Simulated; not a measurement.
# AlSiH₃ (triplet): PBE, r2SCAN, PBE0 over a scan of the distance Al1–H4 along a hydrogen transfer, cc-pVDZ, part 2 of 3

Gaussian basis; cc-pVDZ, all electrons in the functionals.

## 15. r2SCAN, 1.791 Å

in.yaml reads:

```yaml
crystal:
  periodic: [false, false, false]
  atoms:
    - {symbol: Al, position_ang: [-1.697657, 0.000000, 0.000000]}
    - {symbol: H, position_ang: [-2.490581, 1.373384, 0.000000]}
    - {symbol: H, position_ang: [-2.490581, -1.373384, 0.000000]}
    - {symbol: H, position_ang: [0.093343, 0.000000, 0.000000]}
    - {symbol: Si, position_ang: [1.806343, 0.000000, 0.000000]}
basis:
  gaussian: {orbitals: cc-pVDZ}
magnetization: {spin_polarized: true, initial_magnetization: 2}
hamiltonian: {xc: {name: r2SCAN}}
output: {forces: true}
```

The run is started by

```
dft run in.yaml --threads 1 --pin off --events-out ev --progress --plain --max-ram 2393MiB
```

The log of the run:

```text
Functional definition: r2SCAN
  name "r2SCAN"
  cite "Furness, Kaplan, Ning, Perdew & Sun, J. Phys. Chem. Lett. 11, 8208 (2020) doi:10.1021/acs.jpclett.0c02405"
  cite "Furness, Kaplan, Ning, Perdew & Sun, J. Phys. Chem. Lett. 11, 9248 (2020) doi:10.1021/acs.jpclett.0c03077"
  parent r2scan
  parameter k0 = 0.174
  parameter k1 = 0.065
  parameter a1 = 4.9479
  exchange = r2scan_x(k0 = k0, k1 = k1, a1 = a1)
  correlation = r2scan_c
665 factors; their error is unknown
mean field evaluation 1: about -14517.0747 eV, gradient 8.5e0 eV
mean field evaluation 2: about -14517.3436 eV, gradient 6.3e0 eV
mean field evaluation 4: about -14517.7658 eV, gradient 5.3e-1 eV
mean field evaluation 8: about -14517.7433 eV, gradient 2.3e-2 eV
mean field evaluation 16: about -14517.7434 eV, gradient 3.4e-5 eV
mean field evaluation 32: about -14516.2146 eV, gradient 1.1e1 eV
mean field evaluation 64: about -14516.9518 eV, gradient 2.4e0 eV
mean field -14517.74336778 eV, -533.5172282859 hartree, gradient 3.3e-5 eV, S^2 2.012225; 11 other end points of the search recorded, 0 dependent functions left out
the calculation of the forces begins
reference -14517.74338294 eV, -533.5172288433 hartree; 16, 14 occupied and 35, 37 virtual orbitals, 665 factors
Total energy: -14517.74338294 eV, -533.5172288433 hartree
Atom 0 at    -1.697657     0.000000     0.000000 Å, force     0.848975    -0.000000    -0.000000 eV/Å
Atom 1 at    -2.490581     1.373384     0.000000 Å, force     0.264232     0.109091     0.000000 eV/Å
Atom 2 at    -2.490581    -1.373384     0.000000 Å, force     0.264232    -0.109091    -0.000000 eV/Å
Atom 3 at     0.093343     0.000000     0.000000 Å, force    -1.166247    -0.000000     0.000000 eV/Å
Atom 4 at     1.806343     0.000000     0.000000 Å, force    -0.211192    -0.000000     0.000000 eV/Å
Dipole moment:    -0.592775    -0.000000     0.000000 e Å
```

It took 22 s on 1 thread of Arm Neoverse V1, shared host.

From the report: ⟨S²⟩ of the determinant 2.012 (pure triplet: 2.00).

From 1.586 Å: +0.7 kcal/mol.

## 16. r2SCAN, 1.859 Å

in.yaml reads:

```yaml
crystal:
  periodic: [false, false, false]
  atoms:
    - {symbol: Al, position_ang: [-1.698837, 0.000000, 0.000000]}
    - {symbol: H, position_ang: [-2.491761, 1.373384, 0.000000]}
    - {symbol: H, position_ang: [-2.491761, -1.373384, 0.000000]}
    - {symbol: H, position_ang: [0.160163, 0.000000, 0.000000]}
    - {symbol: Si, position_ang: [1.805163, 0.000000, 0.000000]}
basis:
  gaussian: {orbitals: cc-pVDZ}
magnetization: {spin_polarized: true, initial_magnetization: 2}
hamiltonian: {xc: {name: r2SCAN}}
```

The command is unchanged.

The log of the run, shortened:

```text
Functional definition: r2SCAN
  name "r2SCAN"
  cite "Furness, Kaplan, Ning, Perdew & Sun, J. Phys. Chem. Lett. 11, 8208 (2020) doi:10.1021/acs.jpclett.0c02405"
  cite "Furness, Kaplan, Ning, Perdew & Sun, J. Phys. Chem. Lett. 11, 9248 (2020) doi:10.1021/acs.jpclett.0c03077"
  parent r2scan
[...]
665 factors; their error is unknown
[...]
mean field -14517.64217382 eV, -533.5135094766 hartree, gradient 2.5e-5 eV, S^2 2.012271; 11 other end points of the search recorded, 0 dependent functions left out
reference -14517.64218901 eV, -533.5135100348 hartree; 16, 14 occupied and 35, 37 virtual orbitals, 665 factors
Total energy: -14517.64218901 eV, -533.5135100348 hartree
```

It took 23 s on 1 thread of Arm Neoverse V1, shared host.

From the report: ⟨S²⟩ of the determinant 2.012 (pure triplet: 2.00).

From 1.586 Å: +3.0 kcal/mol.

## 17. r2SCAN, 1.927 Å

in.yaml reads:

```yaml
crystal:
  periodic: [false, false, false]
  atoms:
    - {symbol: Al, position_ang: [-1.700017, 0.000000, 0.000000]}
    - {symbol: H, position_ang: [-2.492941, 1.373384, 0.000000]}
    - {symbol: H, position_ang: [-2.492941, -1.373384, 0.000000]}
    - {symbol: H, position_ang: [0.226983, 0.000000, 0.000000]}
    - {symbol: Si, position_ang: [1.803983, 0.000000, 0.000000]}
basis:
  gaussian: {orbitals: cc-pVDZ}
magnetization: {spin_polarized: true, initial_magnetization: 2}
hamiltonian: {xc: {name: r2SCAN}}
```

Launched as before.

The log of the run, shortened:

```text
Functional definition: r2SCAN
  name "r2SCAN"
  cite "Furness, Kaplan, Ning, Perdew & Sun, J. Phys. Chem. Lett. 11, 8208 (2020) doi:10.1021/acs.jpclett.0c02405"
  cite "Furness, Kaplan, Ning, Perdew & Sun, J. Phys. Chem. Lett. 11, 9248 (2020) doi:10.1021/acs.jpclett.0c03077"
  parent r2scan
[...]
665 factors; their error is unknown
[...]
mean field -14517.49422752 eV, -533.5080725503 hartree, gradient 2.4e-5 eV, S^2 2.012307; 11 other end points of the search recorded, 0 dependent functions left out
reference -14517.49424272 eV, -533.5080731090 hartree; 16, 14 occupied and 35, 37 virtual orbitals, 665 factors
Total energy: -14517.49424272 eV, -533.5080731090 hartree
```

Run time: 23 s. Hardware: 1 thread of Arm Neoverse V1, shared host.

From the report: ⟨S²⟩ of the determinant 2.012 (pure triplet: 2.00).

From 1.586 Å: +6.5 kcal/mol.

## 18. r2SCAN, 1.996 Å

in.yaml reads:

```yaml
crystal:
  periodic: [false, false, false]
  atoms:
    - {symbol: Al, position_ang: [-1.701214, 0.000000, 0.000000]}
    - {symbol: H, position_ang: [-2.494138, 1.373384, 0.000000]}
    - {symbol: H, position_ang: [-2.494138, -1.373384, 0.000000]}
    - {symbol: H, position_ang: [0.294786, 0.000000, 0.000000]}
    - {symbol: Si, position_ang: [1.802786, 0.000000, 0.000000]}
basis:
  gaussian: {orbitals: cc-pVDZ}
magnetization: {spin_polarized: true, initial_magnetization: 2}
hamiltonian: {xc: {name: r2SCAN}}
```

The command is unchanged.

The log of the run, shortened:

```text
Functional definition: r2SCAN
  name "r2SCAN"
  cite "Furness, Kaplan, Ning, Perdew & Sun, J. Phys. Chem. Lett. 11, 8208 (2020) doi:10.1021/acs.jpclett.0c02405"
  cite "Furness, Kaplan, Ning, Perdew & Sun, J. Phys. Chem. Lett. 11, 9248 (2020) doi:10.1021/acs.jpclett.0c03077"
  parent r2scan
[...]
665 factors; their error is unknown
[...]
mean field -14517.28760356 eV, -533.5004792599 hartree, gradient 1.5e-5 eV, S^2 2.012372; 11 other end points of the search recorded, 0 dependent functions left out
reference -14517.28761877 eV, -533.5004798189 hartree; 16, 14 occupied and 35, 37 virtual orbitals, 665 factors
Total energy: -14517.28761877 eV, -533.5004798189 hartree
```

Run time: 27 s. Hardware: 1 thread of Arm Neoverse V1, shared host.

From the report: ⟨S²⟩ of the determinant 2.012 (pure triplet: 2.00).

From 1.586 Å: +11.2 kcal/mol.

## 19. r2SCAN, 2.064 Å

in.yaml reads:

```yaml
crystal:
  periodic: [false, false, false]
  atoms:
    - {symbol: Al, position_ang: [-1.702394, 0.000000, 0.000000]}
    - {symbol: H, position_ang: [-2.495318, 1.373384, 0.000000]}
    - {symbol: H, position_ang: [-2.495318, -1.373384, 0.000000]}
    - {symbol: H, position_ang: [0.361606, 0.000000, 0.000000]}
    - {symbol: Si, position_ang: [1.801606, 0.000000, 0.000000]}
basis:
  gaussian: {orbitals: cc-pVDZ}
magnetization: {spin_polarized: true, initial_magnetization: 2}
hamiltonian: {xc: {name: r2SCAN}}
```

The command is unchanged.

The log of the run, shortened:

```text
Functional definition: r2SCAN
  name "r2SCAN"
  cite "Furness, Kaplan, Ning, Perdew & Sun, J. Phys. Chem. Lett. 11, 8208 (2020) doi:10.1021/acs.jpclett.0c02405"
  cite "Furness, Kaplan, Ning, Perdew & Sun, J. Phys. Chem. Lett. 11, 9248 (2020) doi:10.1021/acs.jpclett.0c03077"
  parent r2scan
[...]
665 factors; their error is unknown
[...]
mean field -14517.01347765 eV, -533.4904053186 hartree, gradient 8.5e-6 eV, S^2 2.012482; 15 other end points of the search recorded, 0 dependent functions left out
reference -14517.01349287 eV, -533.4904058777 hartree; 16, 14 occupied and 35, 37 virtual orbitals, 665 factors
Total energy: -14517.01349287 eV, -533.4904058777 hartree
```

Wall time 27 s (1 thread of Arm Neoverse V1, shared host).

From the report: ⟨S²⟩ of the determinant 2.012 (pure triplet: 2.00).

From 1.586 Å: +17.5 kcal/mol.

## 20. PBE0, 1.475 Å

in.yaml reads:

```yaml
crystal:
  periodic: [false, false, false]
  atoms:
    - {symbol: Al, position_ang: [-1.692174, 0.000000, 0.000000]}
    - {symbol: H, position_ang: [-2.485098, 1.373384, 0.000000]}
    - {symbol: H, position_ang: [-2.485098, -1.373384, 0.000000]}
    - {symbol: H, position_ang: [-0.217174, 0.000000, 0.000000]}
    - {symbol: Si, position_ang: [1.811826, 0.000000, 0.000000]}
basis:
  gaussian: {orbitals: cc-pVDZ}
magnetization: {spin_polarized: true, initial_magnetization: 2}
hamiltonian: {xc: {name: PBE0}}
output: {forces: true, orbitals: {seedname: orbitals}}
```

Launched as before.

The log of the run:

```text
Functional definition: PBE0
  name "PBE0"
  cite "Adamo & Barone, J. Chem. Phys. 110, 6158 (1999) doi:10.1063/1.478522"
  cite "Perdew, Burke & Ernzerhof, Phys. Rev. Lett. 77, 3865 (1996) doi:10.1103/PhysRevLett.77.3865"
  parent pbe
  parameter a = 0.25
  parameter kappa = 0.804
  parameter beta = 0.06672455060314922
  exchange = (1 - a)*pbe_x(kappa = kappa, mu = beta*pi^2/3) + a*exact_x
  correlation = pbe_c(beta = beta)
493 factors; integrals over basis functions are off by at most 1.7e-3 eV
mean field evaluation 1: about -14512.1678 eV, gradient 6.6e0 eV
mean field evaluation 2: about -14512.5245 eV, gradient 2.7e0 eV
mean field evaluation 4: about -14512.6058 eV, gradient 9.5e-1 eV
mean field evaluation 8: about -14512.6459 eV, gradient 5.9e-2 eV
mean field evaluation 16: about -14512.6461 eV, gradient 1.4e-4 eV
mean field -14512.64607674 eV, -533.3299062956 hartree, gradient 2.6e-5 eV, S^2 2.006931; 1 other end points of the search recorded, 0 dependent functions left out
the calculation of the forces begins
reference -14512.64610673 eV, -533.3299073975 hartree; 16, 14 occupied and 35, 37 virtual orbitals, 493 factors
Total energy: -14512.64610673 eV, -533.3299073975 hartree
Atom 0 at    -1.692174     0.000000     0.000000 Å, force    -2.249697     0.000000    -0.000000 eV/Å
Atom 1 at    -2.485098     1.373384     0.000000 Å, force     0.093562     0.107654    -0.000000 eV/Å
Atom 2 at    -2.485098    -1.373384     0.000000 Å, force     0.093562    -0.107654    -0.000000 eV/Å
Atom 3 at    -0.217174     0.000000     0.000000 Å, force     2.711299    -0.000000     0.000000 eV/Å
Atom 4 at     1.811826     0.000000     0.000000 Å, force    -0.648726     0.000000    -0.000000 eV/Å
Dipole moment:    -0.352081    -0.000000    -0.000000 e Å
```

Wall time 2.7 s (1 thread of Arm Neoverse V1, shared host).

From the report: ⟨S²⟩ of the determinant 2.007 (pure triplet: 2.00).

## 21. PBE0, 1.586 Å

in.yaml reads:

```yaml
crystal:
  periodic: [false, false, false]
  atoms:
    - {symbol: Al, position_ang: [-1.694098, 0.000000, 0.000000]}
    - {symbol: H, position_ang: [-2.487021, 1.373384, 0.000000]}
    - {symbol: H, position_ang: [-2.487021, -1.373384, 0.000000]}
    - {symbol: H, position_ang: [-0.108250, 0.000000, 0.000000]}
    - {symbol: Si, position_ang: [1.809902, 0.000000, 0.000000]}
basis:
  gaussian: {orbitals: cc-pVDZ}
magnetization: {spin_polarized: true, initial_magnetization: 2}
hamiltonian: {xc: {name: PBE0}}
output: {forces: true, orbitals: {seedname: orbitals}}
```

Launched as before.

The log of the run:

```text
Functional definition: PBE0
  name "PBE0"
  cite "Adamo & Barone, J. Chem. Phys. 110, 6158 (1999) doi:10.1063/1.478522"
  cite "Perdew, Burke & Ernzerhof, Phys. Rev. Lett. 77, 3865 (1996) doi:10.1103/PhysRevLett.77.3865"
  parent pbe
  parameter a = 0.25
  parameter kappa = 0.804
  parameter beta = 0.06672455060314922
  exchange = (1 - a)*pbe_x(kappa = kappa, mu = beta*pi^2/3) + a*exact_x
  correlation = pbe_c(beta = beta)
495 factors; integrals over basis functions are off by at most 1.8e-3 eV
mean field evaluation 1: about -14512.4216 eV, gradient 6.4e0 eV
mean field evaluation 2: about -14512.7582 eV, gradient 2.2e0 eV
mean field evaluation 4: about -14512.8053 eV, gradient 6.4e-1 eV
mean field evaluation 8: about -14512.8396 eV, gradient 6.3e-2 eV
mean field evaluation 16: about -14512.8398 eV, gradient 1.5e-4 eV
mean field -14512.83975029 eV, -533.3370236671 hartree, gradient 2.5e-5 eV, S^2 2.007335; 1 other end points of the search recorded, 0 dependent functions left out
the calculation of the forces begins
reference -14512.83978044 eV, -533.3370247752 hartree; 16, 14 occupied and 35, 37 virtual orbitals, 495 factors
Total energy: -14512.83978044 eV, -533.3370247752 hartree
Atom 0 at    -1.694098     0.000000     0.000000 Å, force    -0.598223     0.000000     0.000000 eV/Å
Atom 1 at    -2.487021     1.373384     0.000000 Å, force     0.147744     0.109201    -0.000000 eV/Å
Atom 2 at    -2.487021    -1.373384     0.000000 Å, force     0.147744    -0.109201    -0.000000 eV/Å
Atom 3 at    -0.108250     0.000000     0.000000 Å, force     0.895108    -0.000000    -0.000000 eV/Å
Atom 4 at     1.809902     0.000000     0.000000 Å, force    -0.592374    -0.000000     0.000000 eV/Å
Dipole moment:    -0.452108    -0.000000     0.000000 e Å
```

Run time: 2.6 s. Hardware: 1 thread of Arm Neoverse V1, shared host.

From the report: ⟨S²⟩ of the determinant 2.007 (pure triplet: 2.00).

## 22. PBE0, 1.654 Å

in.yaml reads:

```yaml
crystal:
  periodic: [false, false, false]
  atoms:
    - {symbol: Al, position_ang: [-1.695280, 0.000000, 0.000000]}
    - {symbol: H, position_ang: [-2.488204, 1.373384, 0.000000]}
    - {symbol: H, position_ang: [-2.488204, -1.373384, 0.000000]}
    - {symbol: H, position_ang: [-0.041280, 0.000000, 0.000000]}
    - {symbol: Si, position_ang: [1.808720, 0.000000, 0.000000]}
basis:
  gaussian: {orbitals: cc-pVDZ}
magnetization: {spin_polarized: true, initial_magnetization: 2}
hamiltonian: {xc: {name: PBE0}}
output: {orbitals: {seedname: orbitals}}
```

Launched as before.

The log of the run, shortened:

```text
Functional definition: PBE0
  name "PBE0"
  cite "Adamo & Barone, J. Chem. Phys. 110, 6158 (1999) doi:10.1063/1.478522"
  cite "Perdew, Burke & Ernzerhof, Phys. Rev. Lett. 77, 3865 (1996) doi:10.1103/PhysRevLett.77.3865"
  parent pbe
[...]
495 factors; integrals over basis functions are off by at most 1.8e-3 eV
[...]
mean field -14512.87110973 eV, -533.3381761053 hartree, gradient 4.0e-5 eV, S^2 2.007566; 1 other end points of the search recorded, 0 dependent functions left out
reference -14512.87114002 eV, -533.3381772183 hartree; 16, 14 occupied and 35, 37 virtual orbitals, 495 factors
Total energy: -14512.87114002 eV, -533.3381772183 hartree
```

Wall time 2.3 s (1 thread of Arm Neoverse V1, shared host).

From the report: ⟨S²⟩ of the determinant 2.008 (pure triplet: 2.00).

From 1.586 Å: -0.7 kcal/mol.

The fields below are evaluated on a grid from the run's orbitals.

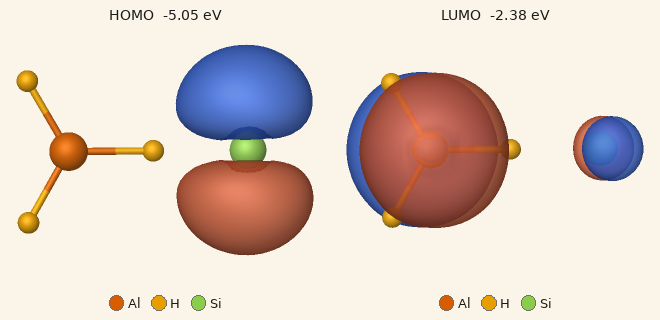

PBE0/cc-pVDZ orbitals (alpha spin) near the gap, drawn at the value that encloses 70 % of each; the two colours are the two signs.

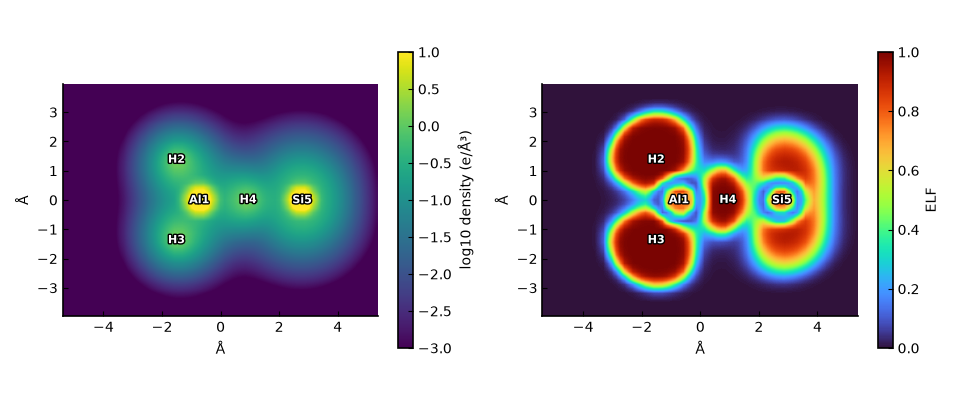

Density (left) and ELF (right) in a plane through or near 5 of the atoms.

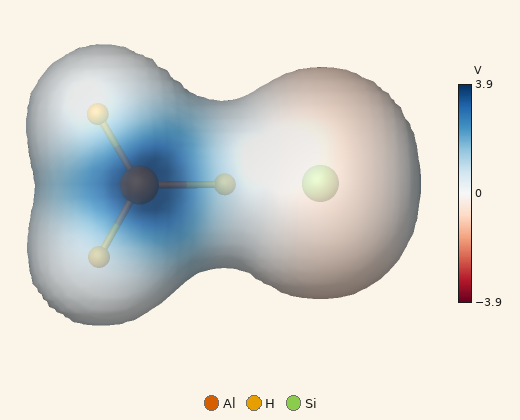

Electrostatic potential on the surface of density 0.002 e/bohr³; red is low, blue high. It runs from -0.66 V near Si5 to 3.90 V near Al1.

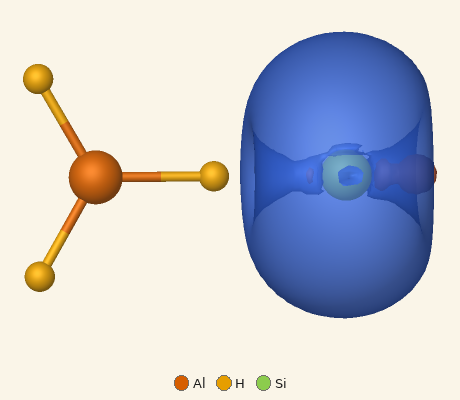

Spin density at ±0.02 e/Å³ (alpha excess blue, beta excess red).

## 23. PBE0, 1.722 Å

in.yaml reads:

```yaml
crystal:
  periodic: [false, false, false]
  atoms:
    - {symbol: Al, position_ang: [-1.696460, 0.000000, 0.000000]}
    - {symbol: H, position_ang: [-2.489384, 1.373384, 0.000000]}
    - {symbol: H, position_ang: [-2.489384, -1.373384, 0.000000]}
    - {symbol: H, position_ang: [0.025540, 0.000000, 0.000000]}
    - {symbol: Si, position_ang: [1.807540, 0.000000, 0.000000]}
basis:
  gaussian: {orbitals: cc-pVDZ}
magnetization: {spin_polarized: true, initial_magnetization: 2}
hamiltonian: {xc: {name: PBE0}}
output: {forces: true, orbitals: {seedname: orbitals}}
```

Launched as before.

The log of the run:

```text
Functional definition: PBE0
  name "PBE0"
  cite "Adamo & Barone, J. Chem. Phys. 110, 6158 (1999) doi:10.1063/1.478522"
  cite "Perdew, Burke & Ernzerhof, Phys. Rev. Lett. 77, 3865 (1996) doi:10.1103/PhysRevLett.77.3865"
  parent pbe
  parameter a = 0.25
  parameter kappa = 0.804
  parameter beta = 0.06672455060314922
  exchange = (1 - a)*pbe_x(kappa = kappa, mu = beta*pi^2/3) + a*exact_x
  correlation = pbe_c(beta = beta)
495 factors; integrals over basis functions are off by at most 1.7e-3 eV
mean field evaluation 1: about -14512.4299 eV, gradient 6.5e0 eV
mean field evaluation 2: about -14512.7539 eV, gradient 2.6e0 eV
mean field evaluation 4: about -14512.8126 eV, gradient 8.2e-1 eV
mean field evaluation 8: about -14512.8496 eV, gradient 3.3e-2 eV
mean field evaluation 16: about -14512.8496 eV, gradient 5.2e-5 eV
mean field -14512.84962457 eV, -533.3373865401 hartree, gradient 5.2e-5 eV, S^2 2.007779; 1 other end points of the search recorded, 0 dependent functions left out
the calculation of the forces begins
reference -14512.84965498 eV, -533.3373876575 hartree; 16, 14 occupied and 35, 37 virtual orbitals, 495 factors
Total energy: -14512.84965498 eV, -533.3373876575 hartree
Atom 0 at    -1.696460     0.000000     0.000000 Å, force     0.580813     0.000000     0.000000 eV/Å
Atom 1 at    -2.489384     1.373384     0.000000 Å, force     0.213587     0.117563    -0.000000 eV/Å
Atom 2 at    -2.489384    -1.373384     0.000000 Å, force     0.213587    -0.117563    -0.000000 eV/Å
Atom 3 at     0.025540     0.000000     0.000000 Å, force    -0.668278    -0.000000    -0.000000 eV/Å
Atom 4 at     1.807540     0.000000     0.000000 Å, force    -0.339710    -0.000000     0.000000 eV/Å
Dipole moment:    -0.572457    -0.000000    -0.000000 e Å
```

It took 2.5 s on 1 thread of Arm Neoverse V1, shared host.

From the report: ⟨S²⟩ of the determinant 2.008 (pure triplet: 2.00).

From 1.586 Å: -0.2 kcal/mol.

## 24. PBE0, 1.791 Å

in.yaml reads:

```yaml
crystal:
  periodic: [false, false, false]
  atoms:
    - {symbol: Al, position_ang: [-1.697657, 0.000000, 0.000000]}
    - {symbol: H, position_ang: [-2.490581, 1.373384, 0.000000]}
    - {symbol: H, position_ang: [-2.490581, -1.373384, 0.000000]}
    - {symbol: H, position_ang: [0.093343, 0.000000, 0.000000]}
    - {symbol: Si, position_ang: [1.806343, 0.000000, 0.000000]}
basis:
  gaussian: {orbitals: cc-pVDZ}
magnetization: {spin_polarized: true, initial_magnetization: 2}
hamiltonian: {xc: {name: PBE0}}
output: {forces: true, orbitals: {seedname: orbitals}}
```

Same command.

The log of the run:

```text
Functional definition: PBE0
  name "PBE0"
  cite "Adamo & Barone, J. Chem. Phys. 110, 6158 (1999) doi:10.1063/1.478522"
  cite "Perdew, Burke & Ernzerhof, Phys. Rev. Lett. 77, 3865 (1996) doi:10.1103/PhysRevLett.77.3865"
  parent pbe
  parameter a = 0.25
  parameter kappa = 0.804
  parameter beta = 0.06672455060314922
  exchange = (1 - a)*pbe_x(kappa = kappa, mu = beta*pi^2/3) + a*exact_x
  correlation = pbe_c(beta = beta)
495 factors; integrals over basis functions are off by at most 1.6e-3 eV
mean field evaluation 1: about -14512.3206 eV, gradient 6.8e0 eV
mean field evaluation 2: about -14512.6074 eV, gradient 3.7e0 eV
mean field evaluation 4: about -14512.7493 eV, gradient 2.5e-1 eV
mean field evaluation 8: about -14512.7801 eV, gradient 3.6e-2 eV
mean field evaluation 16: about -14512.7802 eV, gradient 9.1e-5 eV
mean field -14512.78017822 eV, -533.3348344338 hartree, gradient 2.6e-5 eV, S^2 2.007978; 1 other end points of the search recorded, 0 dependent functions left out
the calculation of the forces begins
reference -14512.78020868 eV, -533.3348355533 hartree; 16, 14 occupied and 35, 37 virtual orbitals, 495 factors
Total energy: -14512.78020868 eV, -533.3348355533 hartree
Atom 0 at    -1.697657     0.000000     0.000000 Å, force     0.929362    -0.000000    -0.000000 eV/Å
Atom 1 at    -2.490581     1.373384     0.000000 Å, force     0.246087     0.124596     0.000000 eV/Å
Atom 2 at    -2.490581    -1.373384     0.000000 Å, force     0.246087    -0.124596     0.000000 eV/Å
Atom 3 at     0.093343     0.000000     0.000000 Å, force    -1.340628     0.000000     0.000000 eV/Å
Atom 4 at     1.806343     0.000000     0.000000 Å, force    -0.080906    -0.000000    -0.000000 eV/Å
Dipole moment:    -0.628936    -0.000000     0.000000 e Å
```

It took 2.6 s on 1 thread of Arm Neoverse V1, shared host.

From the report: ⟨S²⟩ of the determinant 2.008 (pure triplet: 2.00).

From 1.586 Å: +1.4 kcal/mol.

## 25. PBE0, 1.859 Å

in.yaml reads:

```yaml
crystal:
  periodic: [false, false, false]
  atoms:
    - {symbol: Al, position_ang: [-1.698837, 0.000000, 0.000000]}
    - {symbol: H, position_ang: [-2.491761, 1.373384, 0.000000]}
    - {symbol: H, position_ang: [-2.491761, -1.373384, 0.000000]}
    - {symbol: H, position_ang: [0.160163, 0.000000, 0.000000]}
    - {symbol: Si, position_ang: [1.805163, 0.000000, 0.000000]}
basis:
  gaussian: {orbitals: cc-pVDZ}
magnetization: {spin_polarized: true, initial_magnetization: 2}
hamiltonian: {xc: {name: PBE0}}
output: {orbitals: {seedname: orbitals}}
```

Same command.

The log of the run, shortened:

```text
Functional definition: PBE0
  name "PBE0"
  cite "Adamo & Barone, J. Chem. Phys. 110, 6158 (1999) doi:10.1063/1.478522"
  cite "Perdew, Burke & Ernzerhof, Phys. Rev. Lett. 77, 3865 (1996) doi:10.1103/PhysRevLett.77.3865"
  parent pbe
[...]
495 factors; integrals over basis functions are off by at most 1.4e-3 eV
[...]
mean field -14512.66638514 eV, -533.3306526154 hartree, gradient 4.2e-5 eV, S^2 2.008168; 3 other end points of the search recorded, 0 dependent functions left out
reference -14512.66641556 eV, -533.3306537331 hartree; 16, 14 occupied and 35, 37 virtual orbitals, 495 factors
Total energy: -14512.66641556 eV, -533.3306537331 hartree
```

It took 2.8 s on 1 thread of Arm Neoverse V1, shared host.

From the report: ⟨S²⟩ of the determinant 2.008 (pure triplet: 2.00).

From 1.586 Å: +4.0 kcal/mol.

(Part 2 of 3 ends here.)
